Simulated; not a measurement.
**Single-point calculation of Be2N2H4Cl2**

System: Be2N2H4Cl2.
Method: RKS B3LYP-D4/6-31G.

The geometry comes from this level: PBE-D4/def2-SVP.

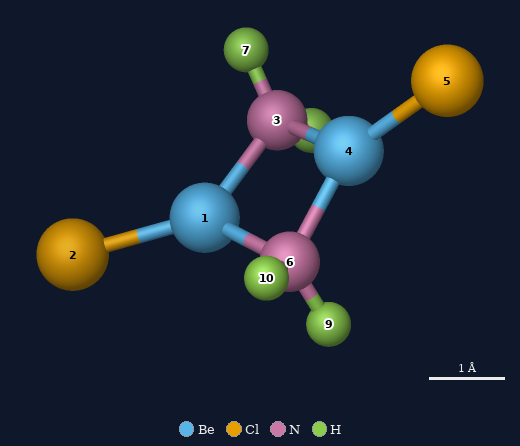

Figure 1. The input geometry (ball-and-stick view, seen at a tilt; atoms are numbered from 1 in the order of the input). Sticks mark near contacts.

Input:
```yaml
crystal:
  periodic: [false, false, false]
  atoms:
    - {symbol: Be, position_ang: [1.098090, -0.160902, 0.270397]}
    - {symbol: Cl, position_ang: [2.944176, -0.135096, 0.590941]}
    - {symbol: N, position_ang: [-0.232071, 0.418075, 1.166405]}
    - {symbol: Be, position_ang: [-1.062184, 0.276712, -0.316244]}
    - {symbol: Cl, position_ang: [-2.674835, 1.003217, -0.935104]}
    - {symbol: N, position_ang: [0.174505, -0.603575, -1.092806]}
    - {symbol: H, position_ang: [-0.168071, 1.340770, 1.619039]}
    - {symbol: H, position_ang: [-0.562665, -0.215572, 1.911287]}
    - {symbol: H, position_ang: [-0.005252, -1.615814, -1.185980]}
    - {symbol: H, position_ang: [0.488308, -0.307806, -2.027925]}
basis:
  gaussian: {orbitals: 6-31G}
hamiltonian: {xc: {name: B3LYP}, dispersion: d4}
scf: {omitted_lower_state_checks: [starts]}
output: {orbitals: {seedname: orbitals}}
```

Hardware: 4 threads of Intel Xeon @ 2.50GHz, 180 GiB of memory available, shared host.

Command:
```bash
dft run in.yaml --threads 4 --pin off --events-out ev --progress --plain --max-ram 3916MiB
```

What the program printed:
```
Functional definition: B3LYP
  name "B3LYP"
  cite "Stephens, Devlin, Chabalowski & Frisch, J. Phys. Chem. 98, 11623 (1994) doi:10.1021/j100096a001"
  cite "Becke, Phys. Rev. A 38, 3098 (1988) doi:10.1103/PhysRevA.38.3098"
  cite "Lee, Yang & Parr, Phys. Rev. B 37, 785 (1988) doi:10.1103/PhysRevB.37.785"
  cite "Vosko, Wilk & Nusair, Can. J. Phys. 58, 1200 (1980) doi:10.1139/p80-159"
  parameter a0 = 0.2
  parameter ax = 0.72
  parameter ac = 0.81
  exchange = (1 - a0 - ax)*slater_x + ax*b88_x + a0*exact_x
  correlation = (1 - ac)*vwn_rpa_c + ac*lyp_c
these checks for a lower state are left out or cut short: starts
922 factors; integrals over basis functions are off by at most 1.9e-4 eV
mean field evaluation 1: about -28890.1701 eV, gradient 7.0e1 eV
mean field evaluation 2: about -28880.5015 eV, gradient 9.4e1 eV
mean field evaluation 4: about -28900.1012 eV, gradient 3.0e0 eV
mean field evaluation 8: about -28900.3729 eV, gradient 1.3e-1 eV
mean field -28900.37294770 eV, -1062.0691164517 hartree, gradient 6.8e-5 eV, S^2 0.000000; 0 other end points of the search recorded, 0 dependent functions left out
reference -28900.37321869 eV, -1062.0691264102 hartree; 30, 30 occupied and 40, 40 virtual orbitals, 922 factors
Total energy: -28900.76854848 eV, -1062.0836545123 hartree
Checks for a lower state left out: starts
```

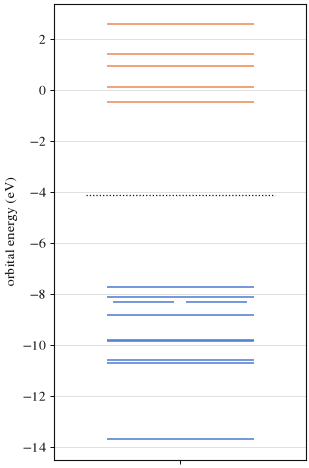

Figure 2. Orbital energies near the frontier; the dotted line parts filled from empty levels, and levels within 0.02 eV of each other stand side by side. Highest filled −7.76 eV, lowest empty −0.49 eV, 7.27 eV apart.

Results in brief:

- outcome: converged
- total energy: −28900.7685 eV
- mean-field energy: −28900.3732 eV
- dispersion energy: −0.3953 eV
- SCF solution under orbital rotations: stable
- HOMO: −7.76 eV
- LUMO: −0.49 eV
- wall time: 3.8 s (CPU time 6.4 s)
- peak memory: 0.16 GiB
